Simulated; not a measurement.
# Geometry relaxation of HfPt

The run: geometry relaxation of HfPt (Pm-3m, 8 atoms in the cell). Method and program: DFT PBE, scalar-relativistic, plane waves, PAW, no spin polarisation.

The structure derives from an entry of the Crystallography Open Database. It belongs to a series of runs on one base structure; here: 0 of 4 Hf sites taken by Ti, cell and atoms relaxed. Figures and captions count atoms from 1; the log counts them from 0 in places.

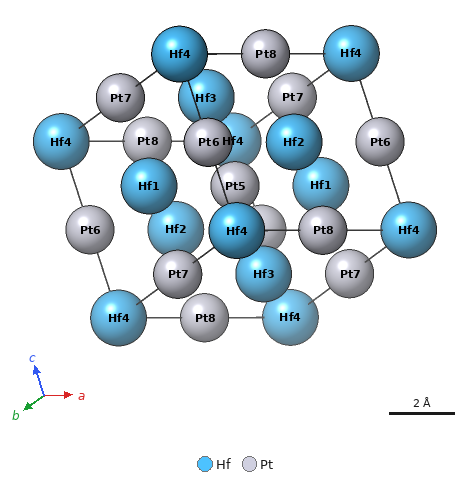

The input geometry (spheres-only view of the cell of the calculation, seen at an oblique angle; atoms are numbered from 1 in the order of the input).

## Input file
```yaml
crystal:
  lattice:
    - [-3.3346459039, 3.3346459039, 3.3346459039]
    - [3.3346459039, -3.3346459039, 3.3346459039]
    - [3.3346459039, 3.3346459039, -3.3346459039]
  atoms:
    - { symbol: Hf, position: [0.0, 0.5, 0.5] }
    - { symbol: Hf, position: [0.5, 0.0, 0.5] }
    - { symbol: Hf, position: [0.5, 0.5, 0.0] }
    - { symbol: Hf, position: [0.0, 0.0, 0.0] }
    - { symbol: Pt, position: [0.5, 0.5, 0.5] }
    - { symbol: Pt, position: [0.0, 0.0, 0.5] }
    - { symbol: Pt, position: [0.0, 0.5, 0.0] }
    - { symbol: Pt, position: [0.5, 0.0, 0.0] }
basis:
  ecutwfc: 420
kpoints:
  mp_grid: { grid: [8, 8, 8] }
hamiltonian:
  xc: pbe
scf:
  occupations: { method: gaussian, width: 0.1 }
output:
  forces: true
  stress: true
  eigenvalues: true
relax:
  adjacent_minimum: "off"
  f_tol: 0.015
  max_steps: 60
  cell: { stress_tol: 0.15 }
```

Hardware: 1 thread of Arm Neoverse V2, 24 GiB of memory available, shared host.

Run as:
```bash
dft run input.yaml --threads 1 --pin off --max-ram 2560MiB --backend cpu --events-out ev --progress --plain --runs-dir out
```

## Output
```
Engine: dft, aarch64-unknown-linux-gnu
Pseudopotentials: kind: paw
Pseudopotential: Hf, paw, valence charge 26, recommended cutoff 420 eV (normal), Hf.paw
Pseudopotential: Pt, paw, valence charge 18, recommended cutoff 420 eV (normal), Pt.paw
Functional definition: PBE
  parameter kappa = 0.804
  parameter beta = 0.06672455060314922
  exchange = pbe_x(kappa = kappa, mu = beta*pi^2/3)
  correlation = pbe_c(beta = beta)
Crystal: 8 atoms, lattice volume = 148.323 Å³
Basis set: ecut = 420 eV, 2899 PW (Γ), exchange–correlation on 80×80×80 points (8 copies of the dense FFT grid, shifted against one another)
Bands: 106, of which v1, the nominal top of the filled ones, is band 88 counted from 1 (87 counted from 0)
Symmetry: 192 space group operations
Space group: Pm-3m (ITA 221), of the structure as read, at distance tolerance 5.3e-5 Å
k-points: 29 of 512
Non-local potential: Hf, projectors of the file, l = 0: 3, l = 1: 2, l = 2: 2, l = 3: 3
Non-local potential: Pt, projectors of the file, l = 0: 3, l = 1: 2, l = 2: 2, l = 3: 1
PAW form: soft (Blöchl's): semilocal exchange-correlation on the pseudo side does not see the compensation charge
PAW one-centre angular grid: Hf, 590 points (default); XC on 64 Gauss nodes
PAW one-centre angular grid: Pt, 590 points (default); XC on 64 Gauss nodes
Initial density: superposition of atomic densities (neutral atoms: chi_scale 0, normalization atom), corrected by the library's trained network
Initial wavefunctions: pseudopotential atomic-orbital guess
Functional: x = pbe(κ = 0.804, μ = 0.2195149727645171), c = pbe(β = 0.06672455060314922)
SCF iter   1: F=—  HF=-112985.113332 eV  |F-HF|=—  |Δ(HF+E_count)|=         —  Δρ=2.80e-3  dr2=9.41e-3  ethr=1.77e-3  ⟨swp⟩=5.0  Hψ=9137  notcnv=0  defer=33
preconditioner: auto → Kerker (q_TF=auto, 2.807 Å⁻¹)  [metal: Δε(μ)=0.013 eV  Ē_g=14.851 eV  σ=0.100 eV  W_gap=0.07  n_scr=54 (ndim 8)  ℏωp=35.6 eV  f_vac=0.000  D(μ)=6.97/eV (n_scr^D=54)]
SCF iter   2: F=—  HF=-112985.116349 eV  |F-HF|=—  |Δ(HF+E_count)|=   3.02e-3  Δρ=1.71e-3  dr2=3.83e-3  ethr=5.34e-6  ⟨swp⟩=2.1  Hψ=4652  notcnv=0  defer=51
SCF iter   3: F=—  HF=-112985.116020 eV  |F-HF|=—  |Δ(HF+E_count)|=   3.29e-4  Δρ=4.45e-4  dr2=4.25e-4  ethr=2.18e-6  ⟨swp⟩=2.0  Hψ=4425  notcnv=0  defer=51
SCF iter   4: F=—  HF=-112985.115689 eV  |F-HF|=—  |Δ(HF+E_count)|=   3.30e-4  Δρ=2.42e-4  dr2=6.03e-5  ethr=2.42e-7  ⟨swp⟩=2.0  Hψ=5254  notcnv=0  defer=51
SCF iter   5: F=—  HF=-112985.115735 eV  |F-HF|=—  |Δ(HF+E_count)|=   4.55e-5  Δρ=6.23e-5  dr2=2.40e-6  ethr=3.43e-8  ⟨swp⟩=2.0  Hψ=5253  notcnv=0  defer=51
SCF iter   6: F=—  HF=-112985.115734 eV  |F-HF|=—  |Δ(HF+E_count)|=   8.50e-7  Δρ=1.23e-5  dr2=1.97e-7  ethr=1.36e-9  ⟨swp⟩=2.1  Hψ=4791  notcnv=0  defer=51
SCF iter   7: F=-112985.115734 eV  HF=-112985.115734 eV  |F-HF|=2.19e-8  |Δ(HF+E_count)|=   7.08e-8  Δρ=3.27e-6  dr2=1.14e-8  ethr=5.68e-11  ⟨swp⟩=8.9  Hψ=12358  notcnv=0
SCF 1 converged in 7 iterations: F = -112985.115734 eV  dr2 = 1.14e-8
  greatest PAW one-centre occupation: 1.000 electrons in one spin orbital (limit 2), on the Pt atom at site 7 (counted from 0), in its partial waves of l = 0
relax step   1: F+E_penalty+E_count = -112985.11573419 eV  Δ(F+E_penalty+E_count) = +0.000e0 eV  max|allowed force component| = 1.677e-29 eV/Å  Δτ_max = 0.0000 Å  P = +0.021 GPa  Ω = 148.323 Å³  (7 SCF iters, dr2 threshold 1.00e-7 eV, accepted)
Initial density: handed on by an earlier stage of this run
Initial wavefunctions: pseudopotential atomic-orbital guess (no wavefunctions were taken with the density)
iter 1 solved again at ethr=8.72e-9 eV; its pass at ethr=3.10e-3 eV (dr2=1.54e-5 eV) is discarded
SCF iter   1: F=—  HF=-112985.115702 eV  |F-HF|=—  |Δ(HF+E_count)|=         —  Δρ=3.31e-6  dr2=1.10e-8  ethr=8.72e-9  ⟨swp⟩=3.9  Hψ=18948  notcnv=0
preconditioner: auto → Kerker (q_TF=auto, 2.807 Å⁻¹)  [metal: Δε(μ)=0.021 eV  Ē_g=14.871 eV  σ=0.100 eV  W_gap=0.12  n_scr=54 (ndim 8)  ℏωp=35.6 eV  f_vac=0.000  D(μ)=7.03/eV (n_scr^D=54)]
SCF iter   2: F=—  HF=-112985.115734 eV  |F-HF|=—  |Δ(HF+E_count)|=   3.26e-5  Δρ=2.84e-6  dr2=7.86e-9  ethr=6.24e-12  ⟨swp⟩=3.3  Hψ=7117  notcnv=0
SCF iter   3: F=—  HF=-112985.115734 eV  |F-HF|=—  |Δ(HF+E_count)|=  8.73e-11  Δρ=1.65e-6  dr2=2.83e-9  ethr=4.46e-12  ⟨swp⟩=2.0  Hψ=3886  notcnv=0
iter 4 did not close the SCF: its close was put off for the readings that it lacked (scf_convergence_deferred on its scf_iter line)
SCF iter   4: F=-112985.115734 eV  HF=-112985.115734 eV  |F-HF|=1.46e-11  |Δ(HF+E_count)|=  1.02e-10  Δρ=2.77e-7  dr2=9.06e-11  ethr=1.61e-12  ⟨swp⟩=2.7  Hψ=5257  notcnv=0
iter 5 did not close the SCF: its close was put off for the readings that it lacked (scf_convergence_deferred on its scf_iter line)
SCF iter   5: F=-112985.115734 eV  HF=-112985.115734 eV  |F-HF|=2.91e-11  |Δ(HF+E_count)|=  7.28e-11  Δρ=1.22e-7  dr2=1.93e-11  ethr=1.00e-12  ⟨swp⟩=1.2  Hψ=3086  notcnv=0
SCF iter   6: F=-112985.115734 eV  HF=-112985.115734 eV  |F-HF|=1.46e-11  |Δ(HF+E_count)|=  1.46e-11  Δρ=2.52e-8  dr2=5.57e-13  ethr=1.00e-12  ⟨swp⟩=2.9  Hψ=8856  notcnv=0
SCF 2 converged in 6 iterations: F = -112985.115734 eV  dr2 = 5.57e-13
relax step   2: F+E_penalty+E_count = -112985.11573420 eV  Δ(F+E_penalty+E_count) = -1.713e-8 eV  max|allowed force component| = 1.805e-29 eV/Å  Δτ_max = 0.0000 Å  P = +0.021 GPa  Ω = 148.323 Å³  stress off target by 2.11e-2 GPa  SCF on the basis re-selected at this cell (its energy is not comparable with the rows above)  (6 SCF iters)
```

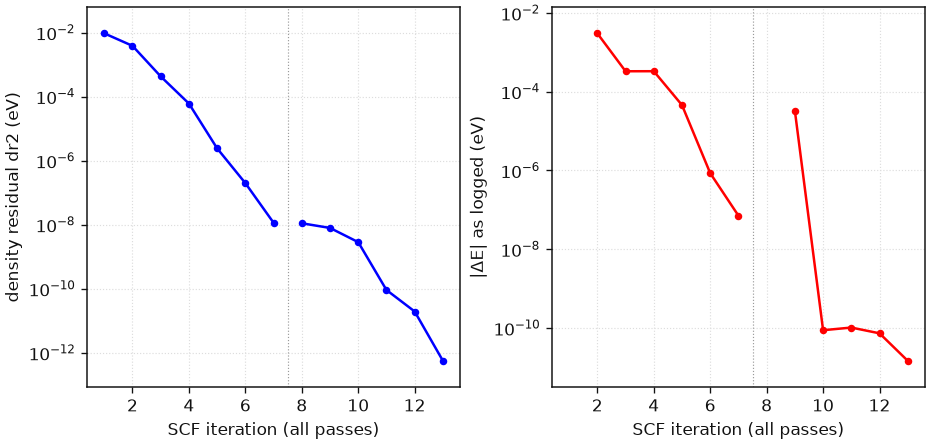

Convergence of the self-consistent field: density residual dr2 and size of the energy change against the SCF iteration. The dotted lines part the SCF passes of the relaxation: geometry steps, rejected trials and re-solves on a re-selected basis. The passes take 7 and 6 iterations.

```
basis re-selected at this cell: Δ(F+E_penalty+E_count) = -1.713e-8 eV, ΔP = +0.000 GPa vs the last step (what re-selecting the basis moved, of the pressure what is left beyond the Pulay correction that the steps carried, after the strain that the cell walked since its last selection, with what the two solves' SCF thresholds leave and, on support functions, any second-order correction that the steps lacked; it is no measure of the basis error at this ecutwfc). This SCF's stress stands 2.11e-2 GPa from its target on what of the cell is left free (relax.cell.stress_tol is 1.50e-1 GPa) and its largest allowed force component is 1.80e-29 eV/Å (relax.f_tol is 1.50e-2 eV/Å): within both
SCF converged after 6 iterations
Free energy (F): -112985.115734 eV
Harris-Foulkes:  -112985.115734 eV  (|F-HF|=1.46e-11)
Internal energy: -112985.080563 eV  (E = F + TS)
E sigma→0 (E₀):  -112985.098148 eV
Entropy (-TS):   -0.035172 eV (-4.396 meV/atom)
Fermi energy:    21.963654 eV
--- Per-component energies (eV) ---
  E_band       = -365.657505
  E_kinetic    = 4240.937587
  E_local      = -25881.725939  (includes V_loc(G=0)·N_el)
  E_nonlocal   = -4182.735244
  E_hartree    = 11600.478351
  E_xc         = -2250.155329
  E_vxc        = -2279.539574  (∫ρ·V_xc dr)
  E_paw        = -65525.307095  (= ΣΔE_a)
  E_vpaw       = 4536.448307  (= ΣTr[D̂ρ^β])
  E_aug_tail   = 0.000781  (compensation charges beyond the density's cutoff)
  E_ewald      = -30986.573676
  E_smearing   = -0.035172  (= −TS)
  E_closure    = 0.000000  (closes the sum)
  Σ components = -112985.115734   (vs F -112985.115734, Δ=0.00e0)
--- Forces (eV/Å), atoms counted from 1 ---
  atom   1  Hf     0.00000000    -0.00000000    -0.00000000
  atom   2  Hf     0.00000000    -0.00000000     0.00000000
  atom   3  Hf     0.00000000    -0.00000000     0.00000000
  atom   4  Hf     0.00000000    -0.00000000    -0.00000000
  atom   5  Pt     0.00000000    -0.00000000    -0.00000000
  atom   6  Pt     0.00000000     0.00000000     0.00000000
  atom   7  Pt     0.00000000     0.00000000    -0.00000000
  atom   8  Pt     0.00000000    -0.00000000     0.00000000
  max |Σ_I F_I| component: 2.10e-28 eV/Å
--- Stress (GPa, compression-positive) ---
        0.021065       0.000000       0.000000
       -0.000000       0.021065      -0.000000
       -0.000000      -0.000000       0.021065
  P = ⅓ Tr σ = 0.0211 GPa (0.211 kbar)
--- Band table (eV; the first three rows and the last of 29) ---
  k-point 0: bands = ["-76.8442", "-76.8430", "-76.8430", "-76.8430", "-40.7035", "-40.6833", "-40.6833", "-40.6833", "-31.0765", "-31.0765", "-31.0765", "-31.0765", "-31.0765", "-31.0765", "-31.0496", "-31.0496", "-31.0496", "-31.0444", "-31.0444", "-31.0444", "-9.4571", "-9.4571", "-9.4571", "-9.4571", "-9.4571", "-9.4571", "-9.2272", "-9.2272", "-9.2272", "-9.1852", "-9.1852", "-9.1852", "9.3355", "9.3355", "9.3355", "9.3355", "9.3355", "9.3355", "9.3535", "9.3535", "9.3535", "9.3584", "9.3584", "9.3584", "9.3622", "9.3622", "9.3622", "9.3622", "9.3622", "9.3622", "9.3648", "9.3648", "9.3648", "9.3737", "9.3742", "9.3742", "9.3742", "9.3766", "9.3766", "9.3766", "12.8907", "15.8450", "15.8450", "15.8450", "15.9542", "15.9542", "15.9542", "16.3398", "16.3398", "17.6091", "17.6091", "17.6091", "17.6091", "17.6091", "17.6091", "18.7341", "18.7341", "18.7341", "20.0772", "20.0772", "20.0772", "20.6036", "20.6036", "20.6036", "21.9801", "21.9801", "21.9801", "21.9801", "21.9801", "21.9801", "23.0208", "23.0208", "23.6796", "23.6796", "23.6796", "26.2504", "26.2504", "26.2504", "26.2504", "26.2504", "26.2504", "26.4634", "26.4634", "26.4634", "26.9913", "26.9913"]
  k-point 1: bands = ["-76.8442", "-76.8430", "-76.8430", "-76.8430", "-40.7028", "-40.6841", "-40.6833", "-40.6833", "-31.0763", "-31.0763", "-31.0755", "-31.0752", "-31.0752", "-31.0752", "-31.0506", "-31.0504", "-31.0494", "-31.0456", "-31.0456", "-31.0446", "-9.4586", "-9.4586", "-9.4513", "-9.4486", "-9.4476", "-9.4476", "-9.2390", "-9.2362", "-9.2261", "-9.1964", "-9.1964", "-9.1873", "9.3356", "9.3359", "9.3359", "9.3364", "9.3367", "9.3367", "9.3528", "9.3535", "9.3543", "9.3571", "9.3576", "9.3587", "9.3612", "9.3614", "9.3614", "9.3618", "9.3628", "9.3628", "9.3640", "9.3640", "9.3645", "9.3725", "9.3725", "9.3727", "9.3733", "9.3756", "9.3760", "9.3760", "13.0467", "15.8768", "15.9536", "15.9536", "16.0475", "16.0477", "16.0477", "16.4113", "16.4311", "17.6320", "17.6320", "17.6432", "17.6432", "17.6494", "17.7140", "18.6889", "18.7123", "18.7895", "19.7596", "19.8694", "19.8694", "20.2309", "20.4915", "20.4915", "21.6240", "21.6240", "21.8805", "22.1198", "22.1198", "22.2028", "22.9268", "23.0166", "23.5916", "23.6975", "23.6975", "25.7115", "25.7689", "25.9297", "26.2453", "26.2848", "26.2848", "26.3108", "26.3108", "26.4349", "27.0236", "27.0723"]
  k-point 2: bands = ["-76.8440", "-76.8432", "-76.8430", "-76.8430", "-40.7008", "-40.6865", "-40.6834", "-40.6834", "-31.0760", "-31.0760", "-31.0725", "-31.0717", "-31.0717", "-31.0717", "-31.0535", "-31.0527", "-31.0490", "-31.0490", "-31.0488", "-31.0452", "-9.4620", "-9.4620", "-9.4333", "-9.4243", "-9.4200", "-9.4200", "-9.2711", "-9.2617", "-9.2278", "-9.2278", "-9.2227", "-9.1931", "9.3360", "9.3367", "9.3367", "9.3387", "9.3401", "9.3401", "9.3503", "9.3531", "9.3547", "9.3560", "9.3565", "9.3588", "9.3594", "9.3594", "9.3595", "9.3606", "9.3624", "9.3624", "9.3637", "9.3645", "9.3645", "9.3676", "9.3676", "9.3705", "9.3711", "9.3728", "9.3746", "9.3746", "13.4963", "15.8375", "16.2632", "16.2632", "16.3027", "16.3027", "16.3651", "16.6027", "16.7001", "17.6863", "17.6863", "17.7295", "17.7295", "17.7652", "18.0071", "18.5610", "18.6357", "18.9111", "19.0994", "19.2606", "19.2606", "19.3915", "20.4368", "20.4368", "20.8829", "20.8829", "21.7453", "22.2742", "22.2742", "22.5722", "22.7135", "23.0061", "23.2713", "23.6887", "23.6887", "24.3250", "24.7484", "25.1901", "26.1279", "26.1279", "26.2346", "26.3670", "26.3903", "26.3903", "27.1659", "27.4701"]
  k-point 28: bands = ["-76.8436", "-76.8436", "-76.8436", "-76.8424", "-40.6942", "-40.6942", "-40.6942", "-40.6732", "-31.0759", "-31.0759", "-31.0759", "-31.0731", "-31.0731", "-31.0731", "-31.0468", "-31.0468", "-31.0468", "-31.0468", "-31.0468", "-31.0468", "-9.5082", "-9.5082", "-9.5082", "-9.4451", "-9.4451", "-9.4451", "-9.2129", "-9.2129", "-9.2129", "-9.2129", "-9.2129", "-9.2129", "9.3285", "9.3285", "9.3285", "9.3368", "9.3368", "9.3368", "9.3463", "9.3463", "9.3463", "9.3496", "9.3516", "9.3516", "9.3516", "9.3516", "9.3516", "9.3516", "9.3611", "9.3611", "9.3611", "9.3731", "9.3731", "9.3731", "9.3746", "9.3746", "9.3746", "9.3746", "9.3746", "9.3746", "16.2991", "16.2991", "16.2991", "17.1455", "17.1455", "17.1455", "17.4850", "17.4850", "17.4850", "17.5504", "17.5504", "17.5504", "18.5230", "18.5230", "18.5230", "18.5230", "18.5230", "18.5230", "19.2258", "19.2258", "19.2258", "19.5742", "19.5742", "19.5742", "20.1347", "20.1347", "20.6847", "20.6847", "20.6847", "20.8914", "20.8914", "20.8914", "22.7741", "22.7741", "22.7741", "22.7741", "22.7741", "22.7741", "24.0927", "25.3429", "25.3429", "25.3429", "27.0040", "27.0040", "27.0040", "27.1661"]
--- Relaxed structure (1 steps of the walk, 1 accepted, 1 SCFs on fresh bases) ---
  F+E_penalty+E_count = -112985.11573420 eV   max|allowed force component| = 1.805e-29 eV/Å   (the final SCF, on the basis selected at the relaxed cell)
  cell:  # Å, volume = 148.3232 Å³
    - [-3.3346459039, 3.3346459039, 3.3346459039]
    - [3.3346459039, -3.3346459039, 3.3346459039]
    - [3.3346459039, 3.3346459039, -3.3346459039]
  atoms:
    - { symbol: Hf, position: [0.0, 0.5, 0.5] }
    - { symbol: Hf, position: [0.5, 0.0, 0.5] }
    - { symbol: Hf, position: [0.5, 0.5, 0.0] }
    - { symbol: Hf, position: [0.0, 0.0, 0.0] }
    - { symbol: Pt, position: [0.5, 0.5, 0.5] }
    - { symbol: Pt, position: [0.0, 0.0, 0.5] }
    - { symbol: Pt, position: [0.0, 0.5, 0.0] }
    - { symbol: Pt, position: [0.5, 0.0, 0.0] }
```

## Trajectory as extended XYZ (Å, eV, eV/Å), 2 frames, from step=1 to step=2
```
8
Lattice="-3.3346 3.3346 3.3346 3.3346 -3.3346 3.3346 3.3346 3.3346 -3.3346" Properties=species:S:1:pos:R:3:forces:R:3 step=1 energy=-112985.11573 pressure_GPa=0.02
Hf    3.3346    0.0000    0.0000    0.0000   0.0000   0.0000
Hf    0.0000    3.3346    0.0000    0.0000   0.0000   0.0000
Hf    0.0000    0.0000    3.3346    0.0000   0.0000   0.0000
Hf    0.0000    0.0000    0.0000    0.0000   0.0000   0.0000
Pt    1.6673    1.6673    1.6673    0.0000   0.0000   0.0000
Pt    1.6673    1.6673   -1.6673    0.0000   0.0000   0.0000
Pt    1.6673   -1.6673    1.6673    0.0000   0.0000   0.0000
Pt   -1.6673    1.6673    1.6673    0.0000   0.0000   0.0000
8
Lattice="-3.3346 3.3346 3.3346 3.3346 -3.3346 3.3346 3.3346 3.3346 -3.3346" Properties=species:S:1:pos:R:3:forces:R:3 step=2 energy=-112985.11573 pressure_GPa=0.02
Hf    3.3346    0.0000    0.0000    0.0000   0.0000   0.0000
Hf    0.0000    3.3346    0.0000    0.0000   0.0000   0.0000
Hf    0.0000    0.0000    3.3346    0.0000   0.0000   0.0000
Hf    0.0000    0.0000    0.0000    0.0000   0.0000   0.0000
Pt    1.6673    1.6673    1.6673    0.0000   0.0000   0.0000
Pt    1.6673    1.6673   -1.6673    0.0000   0.0000   0.0000
Pt    1.6673   -1.6673    1.6673    0.0000   0.0000   0.0000
Pt   -1.6673    1.6673    1.6673    0.0000   0.0000   0.0000
```

## Summary

| quantity | value |
| --- | --- |
| outcome | converged |
| space group (tolerance 0.01 Å) | Pm-3m (221) |
| electrons treated | 176 |
| free energy | −112985.1157 eV |
| Fermi energy | 21.964 eV |
| gap on the k-point mesh | none (metallic) |
| pressure | 0.02 GPa |
| final volume | 148.32 Å³ |
| largest force (length of the vector) at the end | under 0.001 eV/Å |
| final cell | a = 5.776 Å, b = 5.776 Å, c = 5.776 Å, α = 109.47°, β = 109.47°, γ = 109.47° |
| wall time | 51 s |
| peak memory | 0.63 GiB |

## Remarks

Spin–orbit coupling is left out, which matters for Hf and Pt.
